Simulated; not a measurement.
# Charge state +1 of Cd_Sr in SrO (Fm-3m)

One charge state (+1) of a substitutional impurity in SrO (Fm-3m), run in a cell of 54 host atoms with 1 Sr taken out and 1 Cd put in.

Method: plane-wave PAW DFT, r2SCAN; relaxation and single points of a defect supercell at fixed charge in a uniform background.

## (1) Starting point

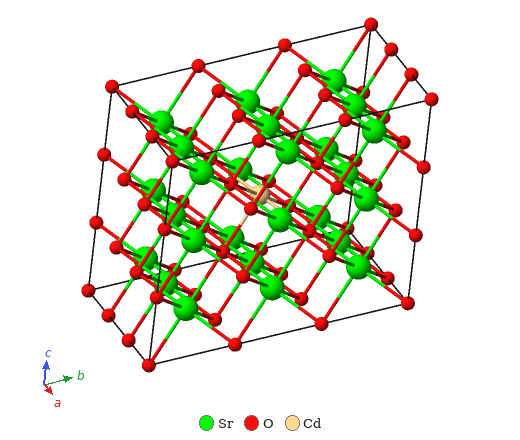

The starting structure, seen slightly off an axis (strontium green, oxygen red, cadmium orange). Bonds to atoms that aren't drawn are left out. Some periodic images of atoms are drawn too.

The cell holds 54 atoms: 26 Sr, 27 O and 1 Cd. Its edges and angles: a = 10.947 Å, b = 10.947 Å, c = 10.947 Å, α = 60.0°, β = 60.0°, γ = 60.0°. It derives from SrO (space group Fm-3m). Nearest the centre at fractional (0.500, 0.500, 0.500): Cd27 at 0.00 Å, O30 at 2.58 Å, O36 at 2.58 Å, O52 at 2.58 Å, O48 at 2.58 Å, O46 at 2.58 Å, O34 at 2.58 Å, Sr11 at 3.65 Å. The cell carries charge +1.

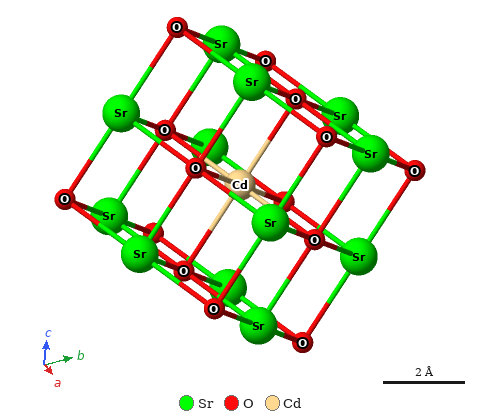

The atoms within 5 Å of the centre.

Coordinates:

```xyz
54
Lattice="0.0000 7.7404 7.7404 7.7404 0.0000 7.7404 7.7404 7.7404 0.0000" Properties=species:S:1:pos:R:3 pbc="T T T"
Sr    2.5801    2.5801    2.5801
O     0.0000    0.0000    0.0000
Sr    5.1603    5.1603    2.5801
O     2.5801    2.5801    0.0000
Sr    7.7404    7.7404    2.5801
O     5.1603    5.1603    0.0000
Sr    5.1603    2.5801    5.1603
O     2.5801    0.0000    2.5801
Sr    7.7404    5.1603    5.1603
O     5.1603    2.5801    2.5801
Sr   10.3205    7.7404    5.1603
O     7.7404    5.1603    2.5801
Sr    7.7404    2.5801    7.7404
O     5.1603    0.0000    5.1603
Sr   10.3205    5.1603    7.7404
O     7.7404    2.5801    5.1603
Sr   12.9007    7.7404    7.7404
O    10.3205    5.1603    5.1603
Sr    2.5801    5.1603    5.1603
O     0.0000    2.5801    2.5801
Sr    5.1603    7.7404    5.1603
O     2.5801    5.1603    2.5801
Sr    7.7404   10.3205    5.1603
O     5.1603    7.7404    2.5801
Sr    5.1603    5.1603    7.7404
O     2.5801    2.5801    5.1603
Cd    7.7404    7.7404    7.7404
O     5.1603    5.1603    5.1603
Sr   10.3205   10.3205    7.7404
O     7.7404    7.7404    5.1603
Sr    7.7404    5.1603   10.3205
O     5.1603    2.5801    7.7404
Sr   10.3205    7.7404   10.3205
O     7.7404    5.1603    7.7404
Sr   12.9007   10.3205   10.3205
O    10.3205    7.7404    7.7404
Sr    2.5801    7.7404    7.7404
O     0.0000    5.1603    5.1603
Sr    5.1603   10.3205    7.7404
O     2.5801    7.7404    5.1603
Sr    7.7404   12.9007    7.7404
O     5.1603   10.3205    5.1603
Sr    5.1603    7.7404   10.3205
O     2.5801    5.1603    7.7404
Sr    7.7404   10.3205   10.3205
O     5.1603    7.7404    7.7404
Sr   10.3205   12.9007   10.3205
O     7.7404   10.3205    7.7404
Sr    7.7404    7.7404   12.9007
O     5.1603    5.1603   10.3205
Sr   10.3205   10.3205   12.9007
O     7.7404    7.7404   10.3205
Sr   12.9007   12.9007   12.9007
O    10.3205   10.3205   10.3205
```

Known beforehand: the electronic dielectric constant, 3.86, and the static one, 21.43, computed on the host (DFPT, PBEsol, on the r2SCAN cell), and a cell off the functional's own equilibrium shifts the ionic part.

The cell's shortest repeat is 10.9 Å.

The run is spin-polarised, with the moment locked to 1 μB.

## (2) Relaxing the atoms, r2SCAN

Each atom starts 0.05 Å or so off its site in a random direction: a symmetric start keeps its symmetry, and would miss off-centre moves and Jahn–Teller distortions. Forces are taken at one point at (¼, ¼, ¼). The cell holds 1 electron fewer than the neutral one, with a uniform background that keeps it neutral on the whole. The electron count is odd, so at least one spin is unpaired; this run locks the moment at 1 μB.

Contents of qp1_M1.relax/input.yaml:

```yaml
crystal:
  lattice:
    - [0.0, 2.58013597, 2.58013597]
    - [2.58013597, 0.0, 2.58013597]
    - [2.58013597, 2.58013597, 0.0]
  atoms:
    - { symbol: Sr, position: [0.5, 0.5, 0.5] }
    - { symbol: O, position: [0.0, 0.0, 0.0] }
  supercell: [3, 3, 3]
  defects: [{ substitution: { at: 26, symbol: Cd } }]
total_charge: 1
basis:
  ecutwfc: 500
  xc_grid: 2
hamiltonian:
  xc: r2scan
  pseudopotentials: { kind: paw, paw: { folder: soft_1 } }
kpoints:
  mp_grid: { grid: [1, 1, 1], shift: [0.25, 0.25, 0.25] }
magnetization:
  spin_polarized: true
  initial_magnetization: 1
  spin_locking: { lock_magnetization: hard }
scf:
  occupations: { method: fixed }
  max_iter: 80
output:
  forces: true
  charged_corrections: { epsilon: 3.86, static_epsilon: 21.43 }
relax:
  f_tol: 0.02
  max_steps: 80
  random_displacement: { amplitude: 0.05, seed: 9375 }
checkpoint:
  write: "../qp1_M1.relax.run"
  compress: false
  write_wavefunctions: true
  write_every: 100000
```

Run with:

```console
> dft run input.yaml --threads 4 --pin off --max-ram 15073MiB --backend cpu --events-out ev --progress --plain --runs-dir out
```

Numbers of over 12 decimals in the logs are rounded to 6 here.

The log of the run:

```text
[... repeated set-up lines and file paths are left out, and long positions are rounded to six places ...]
Warning: This run holds its total moment fixed (magnetization.spin_locking.lock_magnetization: hard) and mixes its density by anderson or broyden (scf.mixing.algorithm, typed or taken by auto). [...]
Engine: dft, aarch64-unknown-linux-gnu
Pseudopotentials: kind: paw
Pseudopotential: Sr, paw, valence charge 10, recommended cutoff 500 eV (meta_gga), soft_1/Sr.paw
Pseudopotential: O, paw, valence charge 6, recommended cutoff 500 eV (meta_gga), soft_1/O.paw
Pseudopotential: Cd, paw, valence charge 20, recommended cutoff 500 eV (meta_gga), soft_1/Cd.paw
Functional definition: r2SCAN
  parameter k0 = 0.174
  parameter k1 = 0.065
  parameter a1 = 4.9479
  exchange = r2scan_x(k0 = k0, k1 = k1, a1 = a1)
  correlation = r2scan_c
Crystal: 54 atoms, lattice volume = 927.516 Å³
Basis set: ecut = 500 eV, 23505 PW (Γ), exchange–correlation on 160×160×160 points (8 copies of the dense FFT grid, shifted against one another)
Bands: 275, of which v1, the nominal top of the filled ones, is band 221 counted from 1 (220 counted from 0)
Symmetry: 1 space group operations
k-points: 1
Non-local potential: Sr, projectors of the file, l = 0: 3, l = 1: 2, l = 2: 2
Non-local potential: O, projectors of the file, l = 0: 2, l = 1: 2, l = 2: 1
Non-local potential: Cd, projectors of the file, l = 0: 3, l = 1: 2, l = 2: 2, l = 3: 1
PAW form: soft (Blöchl's): semilocal exchange-correlation on the pseudo side does not see the compensation charge
PAW frozen core: Sr, regenerated for the run's functional (the file was generated under x = pbe(κ = 0.804, μ = 0.219515), c = pbe(β = 0.066725))
PAW frozen core: O, regenerated for the run's functional (the file was generated under x = pbe(κ = 0.804, μ = 0.219515), c = pbe(β = 0.066725))
PAW frozen core: Cd, regenerated for the run's functional (the file was generated under x = pbe(κ = 0.804, μ = 0.219515), c = pbe(β = 0.066725))
PAW one-centre angular grid: Sr, 302 points (default); XC on 160 Gauss nodes
PAW one-centre angular grid: O, 302 points (default); XC on 160 Gauss nodes
PAW one-centre angular grid: Cd, 590 points (default); XC on 160 Gauss nodes
Initial density: superposition of atomic densities (chi_scale 0.1, normalization cell, long waves kept (reshape's long-wave potential 0.09 eV rms))
Starting moments: Σ|m| = 1 μB on 54 of 54 sites
Initial wavefunctions: pseudopotential atomic-orbital guess
Functional: x = r2scan, c = r2scan; τ floored in thin density (d = 2e-4 eV/Å³)
SCF iter   1: F=—  HF=-116150.180892 eV  |F-HF|=—  |Δ(HF+E_count)|=         —  Δρ=3.92e-2 (↑3.60e-2 ↓3.92e-2)  dr2=4.83e1  dr2_τ=5.07e-1  dr2_m=1.84e-1  M=1.000 μB ∫|m|=1.106 μB  β_m=1.20  ethr=3.10e-3  ⟨swp⟩=10.0  Hψ=2063  notcnv=0  defer=100
preconditioner: auto → Resta (q_TF=auto, 2.410 Å⁻¹)  ε∞=3.3  [insulator: Δε(μ)=0.093 eV  Ē_g=15.740 eV  n_scr=228 (ndim 8)  ℏωp=23.8 eV  f_vac=0.000  ε∞_Penn≈3.3]
spin=Collinear: Resta preconditioning applied to the charge; magnetization (m = ρ↑ − ρ↓) channel mixes plain (no charge-response kernel on spin).
SCF iter   2: F=—  HF=-116146.236417 eV  |F-HF|=—  |Δ(HF+E_count)|=    3.94e0  Δρ=1.69e-2 (↑1.68e-2 ↓1.69e-2)  dr2=1.28e1  dr2_τ=1.77e-1  dr2_m=4.75e-3  M=1.000 μB ∫|m|=1.230 μB  β_m=1.20  ethr=3.10e-3  ⟨swp⟩=4.0  Hψ=1158  notcnv=0  defer=101  κ⁻¹=1.0e0(r=1)
SCF iter   3: F=—  HF=-116146.053973 eV  |F-HF|=—  |Δ(HF+E_count)|=   1.82e-1  Δρ=1.36e-2 (↑1.05e-2 ↓1.36e-2)  dr2=6.26e0  dr2_τ=5.60e-2  dr2_m=1.62e-1  M=1.000 μB ∫|m|=1.343 μB  β_m=1.20  ethr=2.91e-3  ⟨swp⟩=2.5  Hψ=607  notcnv=0  defer=103  κ⁻¹=9.2e-2(r=2)
SCF iter   4: F=—  HF=-116146.620499 eV  |F-HF|=—  |Δ(HF+E_count)|=   5.67e-1  Δρ=1.09e-2 (↑7.23e-3 ↓1.09e-2)  dr2=2.72e0  dr2_τ=5.01e-2  dr2_m=1.96e-1  M=1.000 μB ∫|m|=1.368 μB  β_m=1.20  ethr=1.42e-3  ⟨swp⟩=2.5  Hψ=718  notcnv=0  defer=104  κ⁻¹=8.3e-2(r=3)
SCF iter   5: F=—  HF=-116146.945796 eV  |F-HF|=—  |Δ(HF+E_count)|=   3.25e-1  Δρ=8.42e-3 (↑4.32e-3 ↓8.42e-3)  dr2=1.35e0  dr2_τ=2.30e-2  dr2_m=1.10e-1  M=1.000 μB ∫|m|=1.417 μB  β_m=1.20  ethr=6.17e-4  ⟨swp⟩=4.0  Hψ=806  notcnv=0  defer=103  κ⁻¹=3.3e-2(r=4)
SCF iter   6: F=—  HF=-116146.985625 eV  |F-HF|=—  |Δ(HF+E_count)|=   3.98e-2  Δρ=5.01e-3 (↑2.87e-3 ↓5.01e-3)  dr2=4.51e-1  dr2_τ=6.51e-3  dr2_m=5.56e-2  M=1.000 μB ∫|m|=1.372 μB  β_m=1.20  ethr=3.06e-4  ⟨swp⟩=2.5  Hψ=582  notcnv=0  defer=105  κ⁻¹=1.1e-2(r=5)
SCF iter   7: F=—  HF=-116147.028476 eV  |F-HF|=—  |Δ(HF+E_count)|=   4.29e-2  Δρ=2.74e-3 (↑1.87e-3 ↓2.74e-3)  dr2=1.65e-1  dr2_τ=2.42e-3  dr2_m=1.27e-2  M=1.000 μB ∫|m|=1.311 μB  β_m=1.20  ethr=1.02e-4  ⟨swp⟩=2.5  Hψ=804  notcnv=0  defer=105  κ⁻¹=5.5e-3(r=6)
SCF iter   8: F=—  HF=-116147.045364 eV  |F-HF|=—  |Δ(HF+E_count)|=   1.69e-2  Δρ=1.73e-3 (↑1.32e-3 ↓1.73e-3)  dr2=7.41e-2  dr2_τ=9.61e-4  dr2_m=2.30e-3  M=1.000 μB ∫|m|=1.284 μB  β_m=1.20  ethr=3.74e-5  ⟨swp⟩=2.5  Hψ=543  notcnv=0  defer=105  κ⁻¹=7.8e-4(r=7)
SCF iter   9: F=—  HF=-116147.055187 eV  |F-HF|=—  |Δ(HF+E_count)|=   9.82e-3  Δρ=1.68e-3 (↑7.25e-4 ↓1.68e-3)  dr2=4.39e-2  dr2_τ=8.81e-4  dr2_m=5.66e-3  M=1.000 μB ∫|m|=1.279 μB  β_m=1.20  ethr=1.68e-5  ⟨swp⟩=4.5  Hψ=716  notcnv=0  defer=105  κ⁻¹=3.7e-4(r=8)
SCF iter  10: F=—  HF=-116147.057068 eV  |F-HF|=—  |Δ(HF+E_count)|=   1.88e-3  Δρ=9.38e-4 (↑4.60e-4 ↓9.38e-4)  dr2=1.13e-2  dr2_τ=2.29e-4  dr2_m=1.87e-3  M=1.000 μB ∫|m|=1.269 μB  β_m=1.20  ethr=9.96e-6  ⟨swp⟩=3.0  Hψ=543  notcnv=0  defer=105  κ⁻¹=1.0e-3(r=8)
SCF iter  11: F=—  HF=-116147.058555 eV  |F-HF|=—  |Δ(HF+E_count)|=   1.49e-3  Δρ=4.44e-4 (↑2.58e-4 ↓4.44e-4)  dr2=3.13e-3  dr2_τ=6.74e-5  dr2_m=3.28e-4  M=1.000 μB ∫|m|=1.271 μB  β_m=1.20  ethr=2.57e-6  ⟨swp⟩=2.0  Hψ=808  notcnv=0  defer=105  κ⁻¹=4.4e-4(r=8)
SCF iter  12: F=—  HF=-116147.060784 eV  |F-HF|=—  |Δ(HF+E_count)|=   2.23e-3  Δρ=2.01e-4 (↑1.56e-4 ↓2.01e-4)  dr2=6.77e-4  dr2_τ=1.56e-5  dr2_m=3.95e-5  M=1.000 μB ∫|m|=1.271 μB  β_m=1.20  ethr=7.09e-7  ⟨swp⟩=1.5  Hψ=718  notcnv=0  defer=105  κ⁻¹=4.3e-4(r=8)
SCF iter  13: F=—  HF=-116147.060970 eV  |F-HF|=—  |Δ(HF+E_count)|=   1.86e-4  Δρ=1.38e-4 (↑9.66e-5 ↓1.38e-4)  dr2=3.04e-4  dr2_τ=5.61e-6  dr2_m=1.56e-5  M=1.000 μB ∫|m|=1.270 μB  β_m=1.20  ethr=1.53e-7  ⟨swp⟩=2.0  Hψ=691  notcnv=0  defer=105  κ⁻¹=2.3e-4(r=8)
SCF iter  14: F=—  HF=-116147.061061 eV  |F-HF|=—  |Δ(HF+E_count)|=   9.09e-5  Δρ=7.55e-5 (↑4.90e-5 ↓7.55e-5)  dr2=7.87e-5  dr2_τ=1.40e-6  dr2_m=4.44e-6  M=1.000 μB ∫|m|=1.270 μB  β_m=1.20  ethr=6.89e-8  ⟨swp⟩=2.5  Hψ=694  notcnv=0  defer=105  κ⁻¹=7.8e-5(r=8)
[...]
iter 1 solved again at ethr=4.67e-6 eV; its pass at ethr=3.10e-3 eV (dr2=2.06e-2 eV) is discarded
SCF iter   1: F=—  HF=-116147.616120 eV  |F-HF|=—  |Δ(HF+E_count)|=         —  Δρ=2.42e-6 (↑2.14e-6 ↓2.42e-6)  dr2=1.49e-7  dr2_τ=5.20e-9  dr2_m=4.16e-9  M=1.000 μB ∫|m|=1.267 μB  β_m=1.20  ethr=4.67e-6  ⟨swp⟩=6.0  Hψ=3200  notcnv=0  defer=104
eigensolver tolerance schedule: the retry pair's looser diagonalisation over-reported the residual by 138028.07 of it (diagonalisation noise at an unbounded share of the residual, at the tolerance the schedule requests for it); [...]
SCF iter   2: F=—  HF=-116147.617780 eV  |F-HF|=—  |Δ(HF+E_count)|=   1.66e-3  Δρ=1.79e-6 (↑1.58e-6 ↓1.79e-6)  dr2=8.20e-8  dr2_τ=6.38e-9  dr2_m=2.54e-9  M=1.000 μB ∫|m|=1.267 μB  β_m=1.20  ethr=2.27e-11  ⟨swp⟩=2.0  Hψ=2937  notcnv=0  κ⁻¹=1.0e0(r=1)
SCF iter   3: F=—  HF=-116147.617780 eV  |F-HF|=—  |Δ(HF+E_count)|=   8.11e-9  Δρ=1.02e-6 (↑9.33e-7 ↓1.02e-6)  dr2=2.47e-8  dr2_τ=9.79e-10  dr2_m=1.03e-9  M=1.000 μB ∫|m|=1.267 μB  β_m=1.20  ethr=1.86e-11  ⟨swp⟩=3.0  Hψ=1157  notcnv=0  κ⁻¹=2.4e-2(r=2)
SCF iter   4: F=-116147.617780 eV  HF=-116147.617780 eV  |F-HF|=7.33e-9  |Δ(HF+E_count)|=   1.46e-9  Δρ=7.26e-7 (↑6.44e-7 ↓7.26e-7)  dr2=1.22e-8  dr2_τ=4.07e-10  dr2_m=3.20e-10  M=1.000 μB ∫|m|=1.267 μB  ethr=5.61e-12  ⟨swp⟩=3.0  Hψ=1019  notcnv=0
SCF 7 converged in 4 iterations: F = -116147.617780 eV  dr2 = 1.22e-8
relax step   7: F+E_penalty+E_count = -116147.61778028 eV  Δ(F+E_penalty+E_count) = +3.798e-9 eV  max|allowed force component| = 9.871e-3 eV/Å  Δτ_max = 0.0000 Å  (4 SCF iters, accepted)
NSCF: frozen V_eff on 1 k-points
the search or the solves at the SCF's close may have found levels that the self-consistency loop had missed (the run counts none). By its estimate they hold under 1e-12 electrons; where the run keeps them, the occupations were computed again with them
the band table was solved once a step of the walk had ended and its energy, with any forces and stress, was formed, with the checks that follow a solve (3078 applications of the Hamiltonian). They found nothing against the state; [...]
iter 1 solved again at ethr=2.76e-12 eV; its pass at ethr=3.10e-3 eV (dr2=1.22e-8 eV) is discarded
SCF iter   1: F=—  HF=-116147.617780 eV  |F-HF|=—  |Δ(HF+E_count)|=         —  Δρ=7.25e-7 (↑6.43e-7 ↓7.25e-7)  dr2=1.21e-8  dr2_τ=4.06e-10  dr2_m=3.21e-10  M=1.000 μB ∫|m|=1.267 μB  β_m=1.20  ethr=2.76e-12  ⟨swp⟩=2.0  Hψ=1864  notcnv=0
SCF iter   2: F=-116147.617780 eV  HF=-116147.617780 eV  |F-HF|=6.55e-10  |Δ(HF+E_count)|=   1.53e-9  Δρ=4.28e-7 (↑3.05e-7 ↓4.28e-7)  dr2=2.98e-9  dr2_τ=4.93e-11  dr2_m=8.67e-11  M=1.000 μB ∫|m|=1.267 μB  ethr=2.75e-12  ⟨swp⟩=3.0  Hψ=1050  notcnv=0
SCF 8 converged in 2 iterations: F = -116147.617780 eV  dr2 = 2.98e-9
NSCF: frozen V_eff on 1 k-points
the band table was solved once a step of the walk had ended and its energy, with any forces and stress, was formed, with the checks that follow a solve (1931 applications of the Hamiltonian). They found nothing against the state; [...]
SCF converged after 2 iterations
Stability not checked: this state was not tested for a lower state beside it, because the mixer in use, unlike msr1, does not test its closes by its own steps (another_mixer; see scf.mixing.algorithm and scf.lower_state_search)
Magnetization: 1.0000 μB (221.0000 up, 220.0000 down)
Absolute magnetization: 1.2657 μB (∫|ρ↑−ρ↓|, with the PAW one-centre terms)
Spin contamination: 0.0018 ħ² per cell (⟨S²⟩ above its minimum at these occupations)
Per-site moments (μB) at R_I (Å): [(-0.000924823, 1.064082), (0.035776, 1.064038), (-0.00101293, 1.063736), [... 51 left out ...]
Free energy (F): -116147.617780 eV
Harris-Foulkes:  -116147.617780 eV  (|F-HF|=6.55e-10)
Internal energy: -116147.617780 eV  (E = F + TS)
E sigma→0 (E₀):  -116147.617780 eV
Fermi energy:    7.431336 (↑ 7.397699, ↓ 7.431336) eV
--- Per-component energies (eV) ---
  E_band       = -2357.773410
  E_kinetic    = 11129.269811
  E_local      = -27617.939112  (includes V_loc(G=0)·N_el)
  E_nonlocal   = 7563.239725
  E_hartree    = 8259.385230
  E_xc         = -6395.593968
  E_vxc        = -7470.337373  (∫ρ·V_xc dr)
  E_paw        = -79069.023865  (= ΣΔE_a)
  E_vpaw       = -2912.817729  (= ΣTr[D̂ρ^β])
  E_aug_tail   = 0.007632  (compensation charges beyond the density's cutoff)
  E_vtau       = 432.036895  (kinetic-family band-sum trace: ∫τ·v_τ [+ j·A + Jᵃ·Aᵃ] dr)
  E_ewald      = -30011.739116
  E_core_change = -5.224116  (= ΣΔE_core)
  E_smearing   = -0.000000  (= −TS)
  E_closure    = -0.000000  (closes the sum)
  E_deformation_potential = 18.433697  (in the stress; not in F)
  Σ components = -116147.617780   (vs F -116147.617780, Δ=0.00e0)
--- Forces (eV/Å), atoms counted from 1 ---
  atom   1  Sr    -0.00343462    -0.00422720     0.00523360
  atom   2  O      0.00381170     0.00784621    -0.00218413
  [... 6 atoms left out ...]
  atom   9  Sr     0.00320274     0.00748649    -0.00305800
  [... 1 atom left out ...]
  atom  11  Sr    -0.00135846     0.00251219    -0.00326217
  [... 3 atoms left out ...]
  atom  15  Sr    -0.00434418     0.00839949    -0.00188859
  [... 11 atoms left out ...]
  atom  27  Cd    -0.00258737    -0.00187389    -0.00122568
  [... 2 atoms left out ...]
  atom  30  O     -0.00204728    -0.00814814     0.00059910
  [... 3 atoms left out ...]
  atom  34  O     -0.00273683     0.00321802    -0.00595435
  [... 1 atom left out ...]
  atom  36  O      0.00496467     0.00309786     0.00267558
  [... 9 atoms left out ...]
  atom  46  O     -0.00342174     0.00142410    -0.00350761
  [... 1 atom left out ...]
  atom  48  O      0.00355860     0.00517838     0.00433551
  [... 3 atoms left out ...]
  atom  52  O      0.00170445     0.00577919     0.00117062
  [... 2 atoms left out ...]
  max |Σ_I F_I| component: 7.12e-3 eV/Å
--- Charged-cell corrections in eV (Makov–Payne, q = +1.000 e, ε = 21.430) ---
  F (periodic)     = -116147.617780  (uncorrected; the corrections below are reported, never added to it)
  E_corr1          = +0.099502  (monopole, q²α_M/2εL)
  F Makov-Payne    = -116147.518278  (F + E_corr1; no measured alignment; for a localised charge, not one spread in a band: unchecked)
  no potential alignment in this run, which stands beside a crystal: run the host's input off dft write-host-input, and read the two finished runs by dft place-levels (neither reads a slab, a wire or a sheet, whose cell leaves a vacuum)
--- Band table (eV) ---
  k-point 0 ↑: bands = ["-95.6256", "-55.7980", "-55.7913", "-55.7878", [... 267 left out ...] "15.5494", "15.5526", "15.6511", "15.6515"]
  k-point 0 ↓: bands = ["-95.6211", "-55.7908", "-55.7874", "-55.7854", [... 267 left out ...] "15.5593", "15.5604", "15.6524", "15.6589"]
--- Relaxed structure (7 steps of the walk, 5 accepted, 0 SCFs on fresh bases) ---
  F+E_penalty+E_count = -116147.61778028 eV   max|allowed force component| = 9.871e-3 eV/Å
  atoms:
    - { symbol: Sr, position: [0.166443, 0.166905, 0.166691] }
    - { symbol: O, position: [-0.000384, 0.000264, -0.000118] }
    [... 6 atoms left out ...]
    - { symbol: Sr, position: [0.169408, 0.500265, 0.499851] }
    [... 1 atom left out ...]
    - { symbol: Sr, position: [0.169296, 0.500232, 0.830427] }
    [... 3 atoms left out ...]
    - { symbol: Sr, position: [0.169194, 0.830637, 0.500041] }
    [... 11 atoms left out ...]
    - { symbol: Cd, position: [0.499774, 0.500100, 0.500392] }
    [... 2 atoms left out ...]
    - { symbol: O, position: [0.336465, 0.336788, 0.663271] }
    [... 3 atoms left out ...]
    - { symbol: O, position: [0.336131, 0.663702, 0.336502] }
    [... 1 atom left out ...]
    - { symbol: O, position: [0.336501, 0.663352, 0.663271] }
    [... 9 atoms left out ...]
    - { symbol: O, position: [0.662869, 0.336934, 0.336677] }
    [... 1 atom left out ...]
    - { symbol: O, position: [0.662706, 0.337068, 0.663322] }
    [... 3 atoms left out ...]
    - { symbol: O, position: [0.662856, 0.663458, 0.336925] }
    [... 2 atoms left out ...]
```

The job ended after 10 min (4 threads of Arm Neoverse V1, shared host; peak memory 3.9 GiB).

[end of part 1 of 2]

[Logs are printed without paths, hosts, clocks, repeated set-up lines and the standing remarks that a program may print on its own settings, such as how far it seeks lower states.]

[Hosts, paths, dates, database ids (printed as entryN), source tags and the programs' standing remarks are cut or masked in the printed files.]

[A defect's name tells the site on which it was built; relaxed atoms can leave that site.]

[For some hosts the program warned that the k-mesh of the response run may be too coarse for force constants and the static dielectric constant; such warnings are not shown here.]
